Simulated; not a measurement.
# Nb2B3C: what a guessed cell relaxes into

The task: take a trial cell of Nb2B3C to zero force and stress.

Program: an electronic-structure code. Level of theory: DFT PBE, scalar-relativistic, plane waves, PAW. These are calculated values, not measurements.

2 further runs of the same task are left out: 1 that didn't finish, 1 set aside as unsound or not needed.

## (1) Starting point

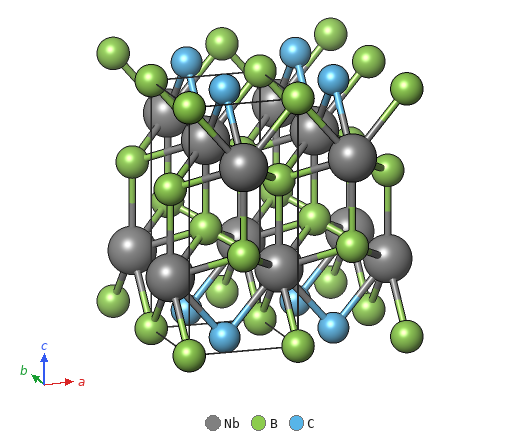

Start, viewed slightly off an axis; niobium grey, boron green, carbon blue. 2×2×1 cells are drawn. Atoms on the faces are drawn again on the opposite ones.

Structure file:

```
CELL_PARAMETERS angstrom
3.01934 0.00000 0.00000
0.00000 3.01934 0.00000
0.00000 0.00000 6.70720
ATOMIC_POSITIONS crystal
Nb 0.50000 0.00000 0.73987
Nb 0.00000 0.50000 0.26013
B 0.50000 0.00000 0.38354
B 0.00000 0.50000 0.61646
B 0.00000 0.00000 0.00000
C 0.50000 0.50000 0.00000
```

A structure generator made this guess: species swapped into a database cell of Hf2GaSb3 (P-4m2, No. 115), with Nb on the Hf sites, C on the Ga sites and B on the Sb sites. Its size is a rough estimate.

## (2) Probe: one point on a coarse mesh

input.yaml

```yaml
crystal:
  lattice:
    - [3.01934245, 0.0, 0.0]
    - [0.0, 3.01934245, 0.0]
    - [0.0, 0.0, 6.70719677]
  atoms:
    - { symbol: Nb, position: [0.5, 0.0, 0.7398749] }
    - { symbol: Nb, position: [0.0, 0.5, 0.2601251] }
    - { symbol: B, position: [0.5, 0.0, 0.38354135] }
    - { symbol: B, position: [0.0, 0.5, 0.61645865] }
    - { symbol: B, position: [0.0, 0.0, 0.0] }
    - { symbol: C, position: [0.5, 0.5, 0.0] }
basis:
  ecutwfc: 420
kpoints:
  mp_grid: { grid: [6, 6, 4] }
hamiltonian:
  xc: pbe
scf:
  occupations: { method: gaussian, width: 0.1 }
  lower_state_search: "off"
output:
  forces: true
  stress: true
  eigenvalues: true
```

On the command line:

```sh
$ dft run input.yaml --threads 1 --pin off --max-ram 2560MiB --backend cpu --events-out ev --progress --plain --runs-dir out
```

Output, shortened:

```text
[...]
SCF converged after 6 iterations
Free energy (F): -9819.366160 eV
[...]
E sigma→0 (E₀):  -9819.350898 eV
Entropy (-TS):   -0.030523 eV (-5.087 meV/atom)
Fermi energy:    14.742159 eV
[...]
--- Forces (eV/Å), atoms counted from 1 ---
  atom   1  Nb     0.00000000     0.00000000    -1.59334664
  atom   2  Nb     0.00000000     0.00000000     1.59334664
  atom   3  B     -0.00000000     0.00000000    -0.30745763
  atom   4  B      0.00000000     0.00000000     0.30745763
  atom   5  B      0.00000000     0.00000000     0.00000000
  atom   6  C     -0.00000000     0.00000000     0.00000000
[...]
--- Stress (GPa, compression-positive) ---
        7.671075       0.000000      -0.000000
        0.000000       7.671075       0.000000
       -0.000000       0.000000       8.334464
  P = ⅓ Tr σ = 7.8922 GPa (78.922 kbar)
--- Band table (eV; the first three rows and the last of 30) ---
  k-point 0: bands = ["-39.0330", "-39.0245", "-15.4705", "-15.2915", "-14.8873", "-14.8873", "-14.8648", "-14.8648", "2.1138", "5.9854", "7.3465", "10.8589", "11.5846", "11.9208", "11.9208", "12.1739", "13.0793", "15.2348", "15.2348", "16.6322", "16.6322", "17.2644", "17.8461", [...]
[...]
```

Wall time 3.9 s (1 thread of Intel Xeon at 2.70GHz, shared host); peak memory 0.38 GiB.

Read-out: pressure 7.9 GPa, largest force 1.59 eV/Å, gap on this mesh none (metal). A guess like this is first relaxed loosely on the coarse mesh.

## (3) A loose first relaxation

input.yaml: that of step 2 with these lines changed.

```diff
@@ -25 +25,6 @@
   eigenvalues: true
+relax:
+  adjacent_minimum: "off"
+  f_tol: 0.04
+  max_steps: 70
+  cell: { stress_tol: 0.4 }
```

On the command line:

```sh
$ dft run input.yaml --threads 1 --pin off --max-ram 2560MiB --backend cpu --events-out ev --progress --plain --runs-dir out
```

Output:

```text
Warning: RAYON_NUM_THREADS=1 ignored (pool sized by the plan → 1); use --threads N
Engine: dft, x86_64-unknown-linux-gnu
Pseudopotentials: kind: paw
Pseudopotential: Nb, paw, valence charge 13, recommended cutoff 420 eV (normal), Nb.paw
Pseudopotential: B, paw, valence charge 3, recommended cutoff 420 eV (normal), B.paw
Pseudopotential: C, paw, valence charge 4, recommended cutoff 420 eV (normal), C.paw
Functional definition: PBE
  parameter kappa = 0.804
  parameter beta = 0.06672455060314922
  exchange = pbe_x(kappa = kappa, mu = beta*pi^2/3)
  correlation = pbe_c(beta = beta)
Crystal: 6 atoms, lattice volume = 61.146 Å³
Basis set: ecut = 420 eV, 1183 PW (Γ), exchange–correlation on 48×48×90 points (8 copies of the dense FFT grid, shifted against one another)
Bands: 26, of which v1, the nominal top of the filled ones, is band 20 counted from 1 (19 counted from 0)
Symmetry: 8 space group operations
Space group: P-4m2 (ITA 115), of the structure as read, at distance tolerance 3.9e-5 Å
k-points: 30 of 144 (time reversal used)
Non-local potential: Nb, projectors of the file, l = 0: 3, l = 1: 2, l = 2: 2, l = 3: 1
Non-local potential: B, projectors of the file, l = 0: 2, l = 1: 2, l = 2: 1
Non-local potential: C, projectors of the file, l = 0: 2, l = 1: 2, l = 2: 1
PAW form: soft (Blöchl's): semilocal exchange-correlation on the pseudo side does not see the compensation charge
PAW one-centre angular grid: Nb, 590 points (default); XC on 64 Gauss nodes
PAW one-centre angular grid: B, 110 points (default); XC on 64 Gauss nodes
PAW one-centre angular grid: C, 110 points (default); XC on 64 Gauss nodes
Initial density: superposition of atomic densities (neutral atoms: chi_scale 0, normalization atom), corrected by the library's trained network
Initial wavefunctions: pseudopotential atomic-orbital guess
Functional: x = pbe(κ = 0.804, μ = 0.2195149727645171), c = pbe(β = 0.06672455060314922)
SCF iter   1: F=—  HF=-9819.380460 eV  |F-HF|=—  |Δ(HF+E_count)|=         —  Δρ=1.08e-2  dr2=8.90e-2  ethr=1.77e-3  ⟨swp⟩=5.0  Hψ=3464  notcnv=0
preconditioner: auto → Kerker (q_TF=auto, 2.531 Å⁻¹)  [metal: Δε(μ)=0.042 eV  Ē_g=7.300 eV  σ=0.100 eV  W_gap=0.23  n_scr=16 (ndim 8)  ℏωp=22.8 eV  f_vac=0.000  D(μ)=6.10/eV (n_scr^D=68)]
SCF iter   2: F=—  HF=-9819.369195 eV  |F-HF|=—  |Δ(HF+E_count)|=   1.13e-2  Δρ=5.63e-3  dr2=2.14e-2  ethr=2.28e-4  ⟨swp⟩=1.0  Hψ=1020  notcnv=0
SCF iter   3: F=—  HF=-9819.366197 eV  |F-HF|=—  |Δ(HF+E_count)|=   3.00e-3  Δρ=8.78e-4  dr2=4.20e-4  ethr=5.48e-5  ⟨swp⟩=2.0  Hψ=988  notcnv=0  defer=1
SCF iter   4: F=—  HF=-9819.366152 eV  |F-HF|=—  |Δ(HF+E_count)|=   4.54e-5  Δρ=1.51e-4  dr2=1.15e-5  ethr=1.08e-6  ⟨swp⟩=2.3  Hψ=1017  notcnv=0  defer=1
SCF iter   5: F=—  HF=-9819.366160 eV  |F-HF|=—  |Δ(HF+E_count)|=   8.08e-6  Δρ=2.42e-5  dr2=5.57e-7  ethr=2.95e-8  ⟨swp⟩=2.2  Hψ=1066  notcnv=0  defer=3
SCF iter   6: F=-9819.366160 eV  HF=-9819.366160 eV  |F-HF|=4.07e-10  |Δ(HF+E_count)|=   3.35e-8  Δρ=5.44e-6  dr2=1.43e-8  ethr=2.56e-10  ⟨swp⟩=8.6  Hψ=3174  notcnv=0
SCF 1 converged in 6 iterations: F = -9819.366160 eV  dr2 = 1.43e-8
relax step   1: F+E_penalty+E_count = -9819.36615991 eV  Δ(F+E_penalty+E_count) = +0.000e0 eV  max|allowed force component| = 1.593e0 eV/Å  Δτ_max = 0.0000 Å  P = +7.892 GPa  Ω = 61.146 Å³  (6 SCF iters, dr2 threshold 1.00e-7 eV, accepted)
Crystal: 6 atoms, lattice volume = 63.470 Å³
Basis set: ecut = 420 eV, 1239 PW (Γ), exchange–correlation on 48×48×90 points (8 copies of the dense FFT grid, shifted against one another)
Initial density: handed on by an earlier stage of this run
Initial wavefunctions: those handed on with the density
iter 1 solved again at ethr=1.31e-3 eV; its pass at ethr=3.10e-3 eV (dr2=5.11e-1 eV) is discarded
SCF iter   1: F=—  HF=-9819.736149 eV  |F-HF|=—  |Δ(HF+E_count)|=         —  Δρ=1.67e-2  dr2=5.17e-1  ethr=1.31e-3  ⟨swp⟩=1.0  Hψ=4267  notcnv=0
preconditioner: auto → Kerker (q_TF=auto, 2.516 Å⁻¹)  [metal: Δε(μ)=0.019 eV  Ē_g=7.073 eV  σ=0.100 eV  W_gap=0.10  n_scr=16 (ndim 8)  ℏωp=22.4 eV  f_vac=0.000  D(μ)=4.66/eV (n_scr^D=54)]
SCF iter   2: F=—  HF=-9819.684133 eV  |F-HF|=—  |Δ(HF+E_count)|=   5.20e-2  Δρ=7.10e-3  dr2=6.47e-2  ethr=1.31e-3  ⟨swp⟩=1.9  Hψ=878  notcnv=0
SCF iter   3: F=—  HF=-9819.675870 eV  |F-HF|=—  |Δ(HF+E_count)|=   8.26e-3  Δρ=2.26e-3  dr2=4.51e-3  ethr=1.66e-4  ⟨swp⟩=1.5  Hψ=895  notcnv=0  defer=2
SCF iter   4: F=—  HF=-9819.675373 eV  |F-HF|=—  |Δ(HF+E_count)|=   4.98e-4  Δρ=6.79e-4  dr2=2.45e-4  ethr=1.16e-5  ⟨swp⟩=1.7  Hψ=969  notcnv=0  defer=2
SCF iter   5: F=—  HF=-9819.675365 eV  |F-HF|=—  |Δ(HF+E_count)|=   7.45e-6  Δρ=1.60e-4  dr2=2.04e-5  ethr=6.28e-7  ⟨swp⟩=2.0  Hψ=1072  notcnv=0  defer=2
SCF iter   6: F=—  HF=-9819.675364 eV  |F-HF|=—  |Δ(HF+E_count)|=   1.27e-6  Δρ=3.57e-5  dr2=1.63e-6  ethr=5.23e-8  ⟨swp⟩=2.1  Hψ=1003  notcnv=0  defer=2
SCF iter   7: F=-9819.675364 eV  HF=-9819.675364 eV  |F-HF|=6.17e-8  |Δ(HF+E_count)|=   1.33e-7  Δρ=1.23e-5  dr2=1.21e-7  ethr=1.54e-9  ⟨swp⟩=7.4  Hψ=3345  notcnv=0
SCF 2 converged in 7 iterations: F = -9819.675364 eV  dr2 = 1.21e-7
relax step   2: F+E_penalty+E_count = -9819.67536363 eV  Δ(F+E_penalty+E_count) = -3.092e-1 eV  max|allowed force component| = 1.175e0 eV/Å  Δτ_max = 0.0692 Å  P = -2.618 GPa  Ω = 63.470 Å³  energy of the carried Pulay correction = -2.683e-3 eV  (7 SCF iters, dr2 threshold 6.00e-7 eV, accepted)
Crystal: 6 atoms, lattice volume = 67.399 Å³
Basis set: ecut = 420 eV, 1333 PW (Γ), exchange–correlation on 48×48×90 points (8 copies of the dense FFT grid, shifted against one another)
SCF iter   1: F=—  HF=-9820.151367 eV  |F-HF|=—  |Δ(HF+E_count)|=         —  Δρ=3.14e-2  dr2=1.51e0  ethr=3.10e-3  ⟨swp⟩=6.7  Hψ=3760  notcnv=0
preconditioner: auto → Kerker (q_TF=auto, 2.491 Å⁻¹)  [metal: Δε(μ)=0.038 eV  Ē_g=6.802 eV  σ=0.100 eV  W_gap=0.21  n_scr=16 (ndim 8)  ℏωp=21.7 eV  f_vac=0.000  D(μ)=1.50/eV (n_scr^D=8)]
SCF iter   2: F=—  HF=-9819.986847 eV  |F-HF|=—  |Δ(HF+E_count)|=   1.65e-1  Δρ=1.52e-2  dr2=2.83e-1  ethr=3.10e-3  ⟨swp⟩=1.4  Hψ=1039  notcnv=0  defer=13
SCF iter   3: F=—  HF=-9819.947539 eV  |F-HF|=—  |Δ(HF+E_count)|=   3.93e-2  Δρ=4.02e-3  dr2=2.24e-2  ethr=7.25e-4  ⟨swp⟩=2.2  Hψ=1069  notcnv=0  defer=40
SCF iter   4: F=—  HF=-9819.944277 eV  |F-HF|=—  |Δ(HF+E_count)|=   3.26e-3  Δρ=1.16e-3  dr2=1.42e-3  ethr=5.73e-5  ⟨swp⟩=1.9  Hψ=958  notcnv=0  defer=40
SCF iter   5: F=—  HF=-9819.943996 eV  |F-HF|=—  |Δ(HF+E_count)|=   2.81e-4  Δρ=3.62e-4  dr2=1.68e-4  ethr=3.63e-6  ⟨swp⟩=2.0  Hψ=1016  notcnv=0  defer=40
SCF iter   6: F=—  HF=-9819.943985 eV  |F-HF|=—  |Δ(HF+E_count)|=   1.13e-5  Δρ=1.10e-4  dr2=1.17e-5  ethr=4.31e-7  ⟨swp⟩=2.1  Hψ=987  notcnv=0  defer=42
SCF iter   7: F=—  HF=-9819.943983 eV  |F-HF|=—  |Δ(HF+E_count)|=   1.73e-6  Δρ=2.84e-5  dr2=6.12e-7  ethr=3.01e-8  ⟨swp⟩=2.0  Hψ=1026  notcnv=0  defer=42
SCF iter   8: F=-9819.943983 eV  HF=-9819.943983 eV  |F-HF|=1.22e-8  |Δ(HF+E_count)|=   8.98e-8  Δρ=5.85e-6  dr2=2.96e-8  ethr=1.54e-9  ⟨swp⟩=8.9  Hψ=3296  notcnv=0
SCF 3 converged in 8 iterations: F = -9819.943983 eV  dr2 = 2.96e-8
relax step   3: F+E_penalty+E_count = -9819.94398347 eV  Δ(F+E_penalty+E_count) = -2.686e-1 eV  max|allowed force component| = 8.265e-1 eV/Å  Δτ_max = 0.1858 Å  P = -16.995 GPa  Ω = 67.399 Å³  energy of the carried Pulay correction = -6.996e-3 eV  (8 SCF iters, dr2 threshold 6.00e-7 eV, accepted)
[... 11 lines left out ...]
relax step   4: F+E_penalty+E_count = -9820.13750644 eV  Δ(F+E_penalty+E_count) = -1.935e-1 eV  max|allowed force component| = 7.578e-1 eV/Å  Δτ_max = 0.0224 Å  P = -11.906 GPa  Ω = 65.518 Å³  energy of the carried Pulay correction = -4.965e-3 eV  (6 SCF iters, dr2 threshold 6.00e-7 eV, accepted)
[... 11 lines left out ...]
relax step   5: F+E_penalty+E_count = -9820.39539967 eV  Δ(F+E_penalty+E_count) = -2.579e-1 eV  max|allowed force component| = 4.857e-1 eV/Å  Δτ_max = 0.0917 Å  P = -2.764 GPa  Ω = 62.416 Å³  energy of the carried Pulay correction = -1.478e-3 eV  (6 SCF iters, dr2 threshold 6.00e-7 eV, accepted)
[... 12 lines left out ...]
relax step   6: F+E_penalty+E_count = -9820.47224367 eV  Δ(F+E_penalty+E_count) = -7.684e-2 eV  max|allowed force component| = 5.433e-2 eV/Å  Δτ_max = 0.0847 Å  P = +0.039 GPa  Ω = 61.093 Å³  energy of the carried Pulay correction = +6.203e-5 eV  (7 SCF iters, dr2 threshold 6.00e-7 eV, accepted)
[... 11 lines left out ...]
relax step   7: F+E_penalty+E_count = -9820.47570827 eV  Δ(F+E_penalty+E_count) = -3.465e-3 eV  max|allowed force component| = 3.289e-2 eV/Å  Δτ_max = 0.0308 Å  P = +0.010 GPa  Ω = 60.855 Å³  energy of the carried Pulay correction = +3.427e-4 eV  (6 SCF iters, dr2 threshold 6.00e-7 eV, accepted)
[... 12 lines left out ...]
relax step   8: F+E_penalty+E_count = -9820.47694348 eV  Δ(F+E_penalty+E_count) = -1.235e-3 eV  max|allowed force component| = 8.518e-3 eV/Å  Δτ_max = 0.0111 Å  P = -0.043 GPa  Ω = 60.948 Å³  energy of the carried Pulay correction = +2.327e-4 eV  (6 SCF iters, dr2 threshold 6.00e-7 eV, accepted)
Initial wavefunctions: pseudopotential atomic-orbital guess (no wavefunctions were taken with the density)
iter 1 solved again at ethr=2.74e-8 eV; its pass at ethr=3.10e-3 eV (dr2=1.07e-5 eV) is discarded
SCF iter   1: F=—  HF=-9820.482988 eV  |F-HF|=—  |Δ(HF+E_count)|=         —  Δρ=3.30e-4  dr2=9.09e-6  ethr=2.74e-8  ⟨swp⟩=3.0  Hψ=5329  notcnv=0
preconditioner: auto → none  [insulator: Δε(μ)=0.125 eV  Ē_g=7.541 eV  σ=0.100 eV  W_gap=0.62  n_scr=16 (ndim 8)  ℏωp=22.8 eV  f_vac=0.000  D(μ)=1.53/eV (n_scr^D=8)  ε∞_Penn≈10.1]
SCF iter   2: F=—  HF=-9820.483018 eV  |F-HF|=—  |Δ(HF+E_count)|=   2.99e-5  Δρ=1.64e-4  dr2=1.78e-6  ethr=2.33e-8  ⟨swp⟩=2.1  Hψ=1058  notcnv=0
SCF iter   3: F=—  HF=-9820.483028 eV  |F-HF|=—  |Δ(HF+E_count)|=   1.03e-5  Δρ=2.35e-5  dr2=1.15e-7  ethr=4.57e-9  ⟨swp⟩=2.0  Hψ=1110  notcnv=0
SCF iter   4: F=—  HF=-9820.483028 eV  |F-HF|=—  |Δ(HF+E_count)|=   1.68e-7  Δρ=3.53e-6  dr2=1.80e-8  ethr=2.95e-10  ⟨swp⟩=2.0  Hψ=1125  notcnv=0
iter 5 did not close the SCF: its close was put off for the readings that it lacked (scf_convergence_deferred on its scf_iter line)
SCF iter   5: F=-9820.483028 eV  HF=-9820.483028 eV  |F-HF|=2.55e-9  |Δ(HF+E_count)|=  9.08e-10  Δρ=1.45e-6  dr2=3.08e-9  ethr=4.62e-11  ⟨swp⟩=2.0  Hψ=1066  notcnv=0
SCF iter   6: F=-9820.483028 eV  HF=-9820.483028 eV  |F-HF|=1.82e-10  |Δ(HF+E_count)|=  3.57e-10  Δρ=4.96e-7  dr2=2.49e-10  ethr=7.90e-12  ⟨swp⟩=2.3  Hψ=2496  notcnv=0
SCF 9 converged in 6 iterations: F = -9820.483028 eV  dr2 = 2.49e-10
relax step   9: F+E_penalty+E_count = -9820.48302843 eV  Δ(F+E_penalty+E_count) = -6.085e-3 eV  max|allowed force component| = 7.924e-3 eV/Å  Δτ_max = 0.0000 Å  P = +0.052 GPa  Ω = 60.948 Å³  stress off target by 2.38e-1 GPa  SCF on the basis re-selected at this cell (its energy is not comparable with the rows above)  (6 SCF iters)
basis re-selected at this cell: Δ(F+E_penalty+E_count) = -6.085e-3 eV, ΔP = +0.095 GPa vs the last step (what re-selecting the basis moved, of the pressure what is left beyond the Pulay correction that the steps carried, after the strain that the cell walked since its last selection, with what the two solves' SCF thresholds leave and, on support functions, any second-order correction that the steps lacked; it is no measure of the basis error at this ecutwfc). This SCF's stress stands 2.38e-1 GPa from its target on what of the cell is left free (relax.cell.stress_tol is 4.00e-1 GPa) and its largest allowed force component is 7.92e-3 eV/Å (relax.f_tol is 4.00e-2 eV/Å): within both
SCF converged after 6 iterations
Free energy (F): -9820.483028 eV
Harris-Foulkes:  -9820.483028 eV  (|F-HF|=1.82e-10)
Internal energy: -9820.475401 eV  (E = F + TS)
E sigma→0 (E₀):  -9820.479215 eV
Entropy (-TS):   -0.007627 eV (-1.271 meV/atom)
Fermi energy:    15.622487 eV
--- Per-component energies (eV) ---
  E_band       = -90.078250
  E_kinetic    = 1014.160029
  E_local      = -1620.657040  (includes V_loc(G=0)·N_el)
  E_nonlocal   = 300.587403
  E_hartree    = 521.349216
  E_xc         = -495.036785
  E_vxc        = -599.530031  (∫ρ·V_xc dr)
  E_paw        = -6479.858034  (= ΣΔE_a)
  E_vpaw       = -227.337256  (= ΣTr[D̂ρ^β])
  E_aug_tail   = 0.000008  (compensation charges beyond the density's cutoff)
  E_ewald      = -3061.020197
  E_smearing   = -0.007627  (= −TS)
  E_closure    = -0.000000  (closes the sum)
  Σ components = -9820.483028   (vs F -9820.483028, Δ=0.00e0)
--- Forces (eV/Å), atoms counted from 1 ---
  atom   1  Nb     0.00000000    -0.00000000     0.00792375
  atom   2  Nb     0.00000000    -0.00000000    -0.00792375
  atom   3  B     -0.00000000    -0.00000000    -0.00203521
  atom   4  B     -0.00000000     0.00000000     0.00203521
  atom   5  B     -0.00000000     0.00000000     0.00000000
  atom   6  C      0.00000000    -0.00000000    -0.00000000
  max |Σ_I F_I| component: 8.24e-17 eV/Å
--- Stress (GPa, compression-positive) ---
        0.196927      -0.000000       0.000000
       -0.000000       0.196927      -0.000000
        0.000000      -0.000000      -0.238132
  P = ⅓ Tr σ = 0.0519 GPa (0.519 kbar)
--- Band table (eV; the first three rows and the last of 30) ---
  k-point 0: bands = ["-38.9842", "-38.9420", "-15.3451", "-15.0231", "-15.0173", "-15.0173", "-14.9232", "-14.9232", "2.1320", "6.6278", "7.5724", "11.1642", "12.0521", "12.0521", "12.1191", "12.7329", "13.2099", "15.6836", "15.6836", "16.1644", "17.1473", "17.1775", "17.1775", "17.7649", "18.3116", "18.3116"]
  k-point 1: bands = ["-38.9835", "-38.9427", "-15.3238", "-15.0460", "-15.0146", "-15.0146", "-14.9260", "-14.9260", "2.2569", "6.0205", "8.0386", "11.2761", "11.7662", "12.0775", "12.0775", "12.3575", "13.9887", "15.3916", "15.3916", "16.5873", "17.1765", "17.5870", "17.5870", "17.7296", "18.5253", "18.5253"]
  k-point 2: bands = ["-38.9827", "-38.9435", "-15.2983", "-15.0731", "-15.0118", "-15.0118", "-14.9289", "-14.9289", "2.4003", "5.5781", "8.3426", "11.4579", "11.5056", "11.9566", "12.1045", "12.1045", "14.8505", "15.1697", "15.1697", "16.8885", "17.2100", "17.6901", "18.0768", "18.0768", "18.5761", "18.5761"]
  k-point 29: bands = ["-38.8921", "-38.8921", "-15.4312", "-15.4062", "-15.3003", "-15.2795", "-15.0777", "-15.0777", "5.6057", "7.3520", "7.3520", "9.2328", "9.8923", "9.8923", "11.6863", "12.1491", "12.7426", "13.0533", "16.7698", "16.9170", "17.0093", "17.0093", "19.4518", "19.4518", "19.4832", "19.8585"]
--- Relaxed structure (8 steps of the walk, 8 accepted, 1 SCFs on fresh bases) ---
  F+E_penalty+E_count = -9820.48302843 eV   max|allowed force component| = 7.924e-3 eV/Å   (the final SCF, on the basis selected at the relaxed cell)
  cell:  # Å, volume = 60.9481 Å³
    - [3.1742833956000878, 1.4760381894925009e-34, -4.428114568477503e-33]
    - [1.4760381894925009e-34, 3.1742833956000878, 0.0]
    - [-9.836656895570839e-33, 0.0, 6.048795803618635]
  atoms:
    - { symbol: Nb, position: [0.49999999999999994, -2.6727647100921956e-51, 0.7014005372096491] }
    - { symbol: Nb, position: [1.2757280608479762e-34, 0.49999999999999994, 0.2985994627903509] }
    - { symbol: B, position: [0.49999999999999994, -2.6727647100921956e-51, 0.31906150791762455] }
    - { symbol: B, position: [1.2757280608479743e-33, 0.49999999999999994, 0.6809384920823753] }
    - { symbol: B, position: [-1.5308736730175692e-33, 8.48144367642843e-84, -1.7026879149564567e-18] }
    - { symbol: C, position: [0.49999999999999994, 0.49999999999999994, -1.7026879149564565e-18] }
```

It took 44 s on 1 thread of Intel Xeon at 2.70GHz, shared host; peak memory 0.4 GiB.

Step by step:

| step | E - E(step 1) (eV/cell) | largest force component (eV/Å) | pressure (GPa) | volume (Å³) |
| --- | --- | --- | --- | --- |
| 1 | 0.0000 | 1.5933 | 7.89 | 61.15 |
| 2 | -0.3092 | 1.1752 | -2.62 | 63.47 |
| 3 | -0.5778 | 0.8265 | -16.99 | 67.40 |
| 4 | -0.7713 | 0.7578 | -11.91 | 65.52 |
| 5 | -1.0292 | 0.4857 | -2.76 | 62.42 |
| 6 | -1.1061 | 0.0543 | 0.04 | 61.09 |
| 7 | -1.1095 | 0.0329 | 0.01 | 60.85 |
| 8 | -1.1108 | 0.0085 | -0.04 | 60.95 |
| 9 | -1.1169 | 0.0079 | 0.05 | 60.95 |

Step 1 is the start. Step 9 repeats the geometry before it on a plane-wave basis chosen anew for that cell, so its energy need not be comparable with the rows above.

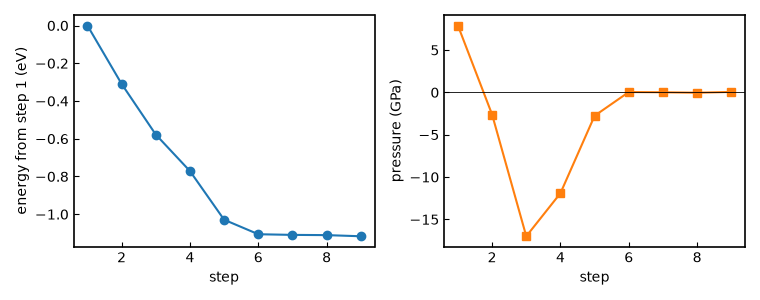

Energy and pressure along the relaxation.

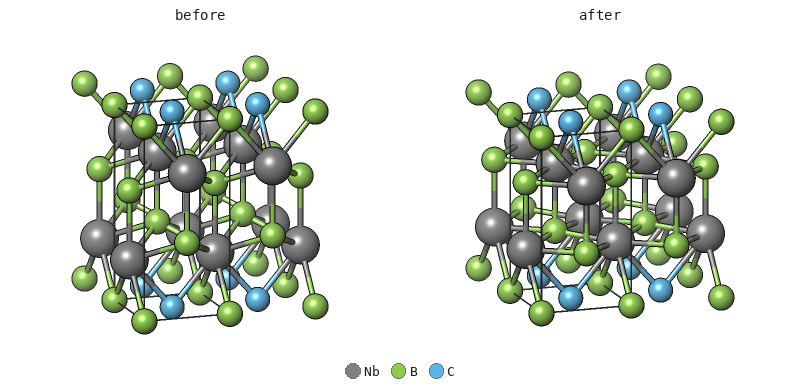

The structure before (left) and after (right) the relaxation, drawn at the same scale.

|  | before | after | change |
| --- | --- | --- | --- |
| a (Å) | 3.019 | 3.174 | +5.1 % |
| b (Å) | 3.019 | 3.174 | +5.1 % |
| c (Å) | 6.707 | 6.049 | -9.8 % |
| volume (Å³/atom) | 10.19 | 10.16 | -0.3 % |
| shortest distance (Å) | 2.135 | 2.245 | +5.1 % |
| space group (0.01 Å) | P-4m2 | P-4m2 | same |

Forces and stress were held to the start's 8 operations: a distortion of lower symmetry was not tested.

(Continued in part 2 of 4.)
